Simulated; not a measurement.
**Geometry relaxation of Ti9Si (part 1 of 2)**

The run: geometry relaxation of Ti9Si (slab, 10 atoms in the cell). Method and program: DFT PBE, scalar-relativistic, plane waves, PAW, PAW set soft_1, no spin polarisation.

The structure derives from a Materials Project entry. The input holds or restrains some coordinates. Forces given for the steps count only the free coordinates. Figures and captions count atoms from 1; the log counts them from 0 in places.

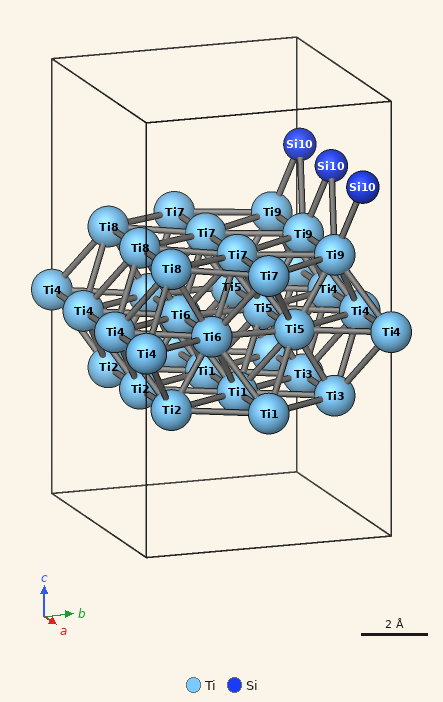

*The starting structure (ball-and-stick view of the 3 × 1 repeat of the cell, with the vacuum cut short, seen slightly off an axis; atoms are numbered from 1 in the order of the input). An atom can appear more than once, as a periodic image.*

Results in brief

| quantity | value |
| --- | --- |
| outcome | converged under the restraints of the input |
| electrons treated | 112 |
| free energy | −23127.0100 eV |
| work function, top face | 4.95 eV |
| work function, bottom face | 4.40 eV |
| Fermi energy | 2.184 eV |
| gap on the k-point mesh | none (metallic) |
| final volume | 447.60 Å³ |
| work function (upper face) | 4.95 eV |
| largest force (length of the vector) at the end, held atoms and coordinates included | 0.857 eV/Å |
| hardware | 4 threads of Arm Neoverse V2, 24 GiB of memory available, shared host |
| wall time | 40 s (CPU time 2.6 min) |
| peak memory | 1.2 GiB |

Input
```yaml
crystal:
  lattice:
    - [2.8319727881, 0.0, 0.0]
    - [0.0, 7.9316622551, 0.0]
    - [0.0, 0.0, 19.9268841387]
  atoms:
    - { symbol: Ti, position: [0.0, 0.5, 0.2007338414] }
    - { symbol: Ti, position: [0.5, 0.1666666667, 0.2007338414] }
    - { symbol: Ti, position: [0.5, 0.8333333333, 0.2007338414] }
    - { symbol: Ti, position: [0.0, 0.0, 0.312211047] }
    - { symbol: Ti, position: [0.5, 0.668492884, 0.3108725343] }
    - { symbol: Ti, position: [0.5, 0.331507116, 0.3108725343] }
    - { symbol: Ti, position: [0.0, 0.5, 0.4177589349] }
    - { symbol: Ti, position: [0.5, 0.1666364345, 0.422890206] }
    - { symbol: Ti, position: [0.5, 0.8333635655, 0.422890206] }
    - { symbol: Si, position: [0.75, 0.9166364345, 0.5353509492] }
basis:
  ecutwfc: 420
kpoints:
  mp_grid: { grid: [9, 4, 1] }
hamiltonian:
  xc: pbe
  pseudopotentials: { kind: paw, paw: { folder: soft_1 } }
scf:
  occupations: { method: gaussian, width: 0.1 }
output:
  forces: true
  eigenvalues: true
relax:
  adjacent_minimum: "off"
  f_tol: 0.025
  max_steps: 16
  constraints: [{ sites: [0, 1, 2, 3, 4, 5, 6, 7, 8] }, { sites: [9], fix: xy }]
efield:
  axis: 3
  dipole_correction: true
  ramp_width: 0.04
```

Command:
```bash
dft run input.yaml --threads 4 --pin off --max-ram 12288MiB --backend cpu --events-out ev --progress --plain --runs-dir out
```

Output
```
Engine: dft, aarch64-unknown-linux-gnu
Pseudopotentials: kind: paw
Pseudopotential: Ti, paw, valence charge 12, recommended cutoff 420 eV (normal), [file]
Pseudopotential: Si, paw, valence charge 4, recommended cutoff 420 eV (normal), [file]
Functional definition: PBE
  parameter kappa = 0.804
  parameter beta = 0.06672455060314922
  exchange = pbe_x(kappa = kappa, mu = beta*pi^2/3)
  correlation = pbe_c(beta = beta)
Crystal: 10 atoms, lattice volume = 447.603 Å³
Basis set: ecut = 420 eV, 8753 PW (Γ), exchange–correlation on 40×108×270 points (8 copies of the dense FFT grid, shifted against one another)
Bands: 68, of which v1, the nominal top of the filled ones, is band 56 counted from 1 (55 counted from 0)
Symmetry: 1 space group operations
Space group: P1 (ITA 1), of the structure as read, at distance tolerance 7.6e-5 Å
k-points: 19 of 36 (time reversal used)
Non-local potential: Ti, projectors of the file, l = 0: 3, l = 1: 2, l = 2: 3, l = 3: 1
Non-local potential: Si, projectors of the file, l = 0: 2, l = 1: 2, l = 2: 1
PAW form: soft (Blöchl's): semilocal exchange-correlation on the pseudo side does not see the compensation charge
PAW one-centre angular grid: Ti, 590 points (default); XC on 64 Gauss nodes
PAW one-centre angular grid: Si, 110 points (default); XC on 64 Gauss nodes
Initial density: superposition of atomic densities (neutral atoms: chi_scale 0, normalization atom)
Initial wavefunctions: pseudopotential atomic-orbital guess
Functional: x = pbe(κ = 0.804, μ = 0.2195149727645171), c = pbe(β = 0.06672455060314922)
SCF iter   1: F=—  HF=-23137.068438 eV  |F-HF|=—  |Δ(HF+E_count)|=         —  Δρ=5.86e-2  dr2=1.43e2  ethr=3.10e-3  p=-0.000 e·Å  D=-5.52e-7 V/Å  ΔV_dip=0.00 eV  dr2_dipole=4.77e-1  V_vac-E_F(+/−)=7.98/7.98 eV  ⟨swp⟩=10.6  Hψ=6241  notcnv=0
efield: sawtooth ramp at fractional position 0.8480 (placed from the atoms, in the widest stretch of the axis that holds none; the zero of the levels goes with the place), width 0.0400; the density the first Hamiltonian is built on has a dipole p = -0.000 e·Å; the dipole correction subtracts the counter field D = -5.52e-7 V/Å, which shifts the + side's vacuum level by +0.00 eV against the − side's; the planar-averaged density in the ramp window peaks in size at 6.5e-7 e/Å³
preconditioner: auto → LDOS  [metal: Δε(μ)=0.022 eV  Ē_g=2.893 eV  σ=0.100 eV  W_gap=0.12  n_scr=56 (ndim 8)  ℏωp=11.1 eV  f_vac=0.505  D(μ)=16.63/eV (n_scr^D=132)  β→1.0]
SCF iter   2: F=—  HF=-23130.820193 eV  |F-HF|=—  |Δ(HF+E_count)|=    6.25e0  Δρ=4.65e-2  dr2=7.59e1  ethr=3.10e-3  p=-0.399 e·Å  D=-1.61e-1 V/Å  ΔV_dip=3.22 eV  dr2_dipole=2.12e1  V_vac-E_F(+/−)=5.21/1.99 eV  ⟨swp⟩=8.1  Hψ=4363  notcnv=0  defer=53
SCF iter   3: F=—  HF=-23127.208368 eV  |F-HF|=—  |Δ(HF+E_count)|=    3.61e0  Δρ=1.17e-2  dr2=3.60e0  ethr=3.10e-3  p=-0.089 e·Å  D=-3.61e-2 V/Å  ΔV_dip=0.72 eV  dr2_dipole=1.40e-2  V_vac-E_F(+/−)=5.80/5.08 eV  ⟨swp⟩=4.6  Hψ=3241  notcnv=0  defer=54
SCF iter   4: F=—  HF=-23127.027462 eV  |F-HF|=—  |Δ(HF+E_count)|=   1.81e-1  Δρ=5.22e-3  dr2=6.42e-1  ethr=3.10e-3  p=-0.096 e·Å  D=-3.90e-2 V/Å  ΔV_dip=0.78 eV  dr2_dipole=1.58e-1  V_vac-E_F(+/−)=5.20/4.42 eV  ⟨swp⟩=3.0  Hψ=1698  notcnv=0  defer=48
SCF iter   5: F=—  HF=-23127.011311 eV  |F-HF|=—  |Δ(HF+E_count)|=   1.62e-2  Δρ=1.89e-3  dr2=9.89e-2  ethr=5.73e-4  p=-0.081 e·Å  D=-3.29e-2 V/Å  ΔV_dip=0.66 eV  dr2_dipole=3.86e-2  V_vac-E_F(+/−)=5.01/4.36 eV  ⟨swp⟩=3.6  Hψ=2108  notcnv=0  defer=50
SCF iter   6: F=—  HF=-23127.008718 eV  |F-HF|=—  |Δ(HF+E_count)|=   2.59e-3  Δρ=8.09e-4  dr2=7.40e-3  ethr=8.83e-5  p=-0.070 e·Å  D=-2.83e-2 V/Å  ΔV_dip=0.56 eV  dr2_dipole=8.65e-5  V_vac-E_F(+/−)=4.97/4.41 eV  ⟨swp⟩=2.5  Hψ=1806  notcnv=0  defer=47
SCF iter   7: F=—  HF=-23127.009571 eV  |F-HF|=—  |Δ(HF+E_count)|=   8.54e-4  Δρ=2.87e-4  dr2=1.12e-3  ethr=6.61e-6  p=-0.069 e·Å  D=-2.77e-2 V/Å  ΔV_dip=0.55 eV  dr2_dipole=1.78e-4  V_vac-E_F(+/−)=4.97/4.42 eV  ⟨swp⟩=2.1  Hψ=1665  notcnv=0  defer=46
SCF iter   8: F=—  HF=-23127.009728 eV  |F-HF|=—  |Δ(HF+E_count)|=   1.56e-4  Δρ=1.51e-4  dr2=1.97e-4  ethr=1.00e-6  p=-0.069 e·Å  D=-2.77e-2 V/Å  ΔV_dip=0.55 eV  dr2_dipole=3.71e-6  V_vac-E_F(+/−)=4.96/4.41 eV  ⟨swp⟩=2.1  Hψ=1652  notcnv=0  defer=46
SCF iter   9: F=—  HF=-23127.009759 eV  |F-HF|=—  |Δ(HF+E_count)|=   3.12e-5  Δρ=6.27e-5  dr2=3.71e-5  ethr=1.76e-7  p=-0.069 e·Å  D=-2.77e-2 V/Å  ΔV_dip=0.55 eV  dr2_dipole=1.92e-6  V_vac-E_F(+/−)=4.95/4.40 eV  ⟨swp⟩=2.3  Hψ=1628  notcnv=0  defer=46
SCF iter  10: F=-23127.009765 eV  HF=-23127.009767 eV  |F-HF|=1.67e-6  |Δ(HF+E_count)|=   7.81e-6  Δρ=2.50e-5  dr2=6.66e-6  ethr=1.40e-8  p=-0.069 e·Å  D=-2.78e-2 V/Å  ΔV_dip=0.55 eV  dr2_dipole=8.66e-7  V_vac-E_F(+/−)=4.95/4.40 eV  ⟨swp⟩=21.1  Hψ=6783  notcnv=0
SCF 1 converged in 10 iterations: F = -23127.009765 eV  dr2 = 6.66e-6
  greatest PAW one-centre occupation: 0.999 electrons in one spin orbital (limit 2), on the Ti atom at site 3 (counted from 0), in its partial waves of l = 0
relax step   1: F+E_penalty+E_count = -23127.00976487 eV  Δ(F+E_penalty+E_count) = +0.000e0 eV  max|allowed force component| = 5.824e-2 eV/Å  Δτ_max = 0.0000 Å  (10 SCF iters, dr2 threshold 1.56e-5 eV, accepted)
Initial density: handed on by an earlier stage of this run
Initial wavefunctions: those handed on with the density
iter 1 solved again at ethr=2.70e-6 eV; its pass at ethr=3.10e-3 eV (dr2=3.02e-3 eV) is discarded
SCF iter   1: F=—  HF=-23127.009628 eV  |F-HF|=—  |Δ(HF+E_count)|=         —  Δρ=3.44e-4  dr2=3.11e-3  ethr=2.70e-6  p=-0.069 e·Å  D=-2.78e-2 V/Å  ΔV_dip=0.55 eV  dr2_dipole=7.81e-4  V_vac-E_F(+/−)=4.95/4.40 eV  ⟨swp⟩=1.1  Hψ=3155  notcnv=0
efield: sawtooth ramp at fractional position 0.8480 (handed on by an earlier solve), width 0.0400; the density the first Hamiltonian is built on has a dipole p = -0.069 e·Å; the dipole correction subtracts the counter field D = -2.78e-2 V/Å, which shifts the + side's vacuum level by +0.55 eV against the − side's; the planar-averaged density in the ramp window peaks in size at 9.7e-6 e/Å³
preconditioner: auto → LDOS  [metal: Δε(μ)=0.010 eV  Ē_g=2.434 eV  σ=0.100 eV  W_gap=0.05  n_scr=56 (ndim 8)  ℏωp=11.1 eV  f_vac=0.520  D(μ)=14.29/eV (n_scr^D=94)  β→1.0]
SCF iter   2: F=—  HF=-23127.009517 eV  |F-HF|=—  |Δ(HF+E_count)|=   1.11e-4  Δρ=1.56e-4  dr2=2.56e-4  ethr=2.70e-6  p=-0.069 e·Å  D=-2.78e-2 V/Å  ΔV_dip=0.55 eV  dr2_dipole=7.54e-6  V_vac-E_F(+/−)=4.95/4.40 eV  ⟨swp⟩=1.8  Hψ=1423  notcnv=0
SCF iter   3: F=—  HF=-23127.009521 eV  |F-HF|=—  |Δ(HF+E_count)|=   4.01e-6  Δρ=7.71e-5  dr2=8.23e-5  ethr=2.29e-7  p=-0.069 e·Å  D=-2.79e-2 V/Å  ΔV_dip=0.56 eV  dr2_dipole=3.67e-6  V_vac-E_F(+/−)=4.95/4.40 eV  ⟨swp⟩=2.5  Hψ=1716  notcnv=0
SCF iter   4: F=—  HF=-23127.010033 eV  |F-HF|=—  |Δ(HF+E_count)|=   5.12e-4  Δρ=1.85e-5  dr2=5.03e-6  ethr=7.35e-8  p=-0.069 e·Å  D=-2.79e-2 V/Å  ΔV_dip=0.56 eV  dr2_dipole=4.14e-7  V_vac-E_F(+/−)=4.95/4.40 eV  ⟨swp⟩=1.9  Hψ=1571  notcnv=0
SCF iter   5: F=—  HF=-23127.010034 eV  |F-HF|=—  |Δ(HF+E_count)|=   1.19e-7  Δρ=9.51e-6  dr2=8.37e-7  ethr=4.49e-9  p=-0.069 e·Å  D=-2.79e-2 V/Å  ΔV_dip=0.56 eV  dr2_dipole=7.97e-9  V_vac-E_F(+/−)=4.95/4.40 eV  ⟨swp⟩=2.1  Hψ=1655  notcnv=0
SCF iter   6: F=-23127.010034 eV  HF=-23127.010034 eV  |F-HF|=1.06e-8  |Δ(HF+E_count)|=   1.66e-7  Δρ=2.68e-6  dr2=8.54e-8  ethr=8.93e-11  p=-0.069 e·Å  D=-2.79e-2 V/Å  ΔV_dip=0.56 eV  dr2_dipole=8.97e-10  V_vac-E_F(+/−)=4.95/4.40 eV  ⟨swp⟩=9.1  Hψ=5268  notcnv=0
SCF 2 converged in 6 iterations: F = -23127.010034 eV  dr2 = 8.54e-8
relax step   2: F+E_penalty+E_count = -23127.01003373 eV  Δ(F+E_penalty+E_count) = -2.689e-4 eV  max|allowed force component| = 4.012e-3 eV/Å  Δτ_max = 0.0085 Å  (6 SCF iters, accepted)
```

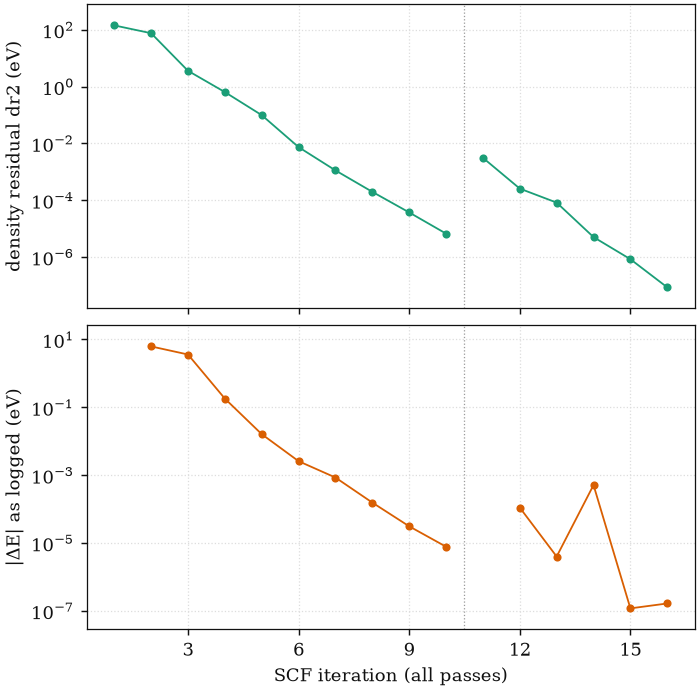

*Convergence of the self-consistent field: density residual dr2 and size of the energy change against the SCF iteration. The dotted lines part the SCF passes of the relaxation: geometry steps, rejected trials and re-solves on a re-selected basis.*

The passes take 10 and 6 iterations.
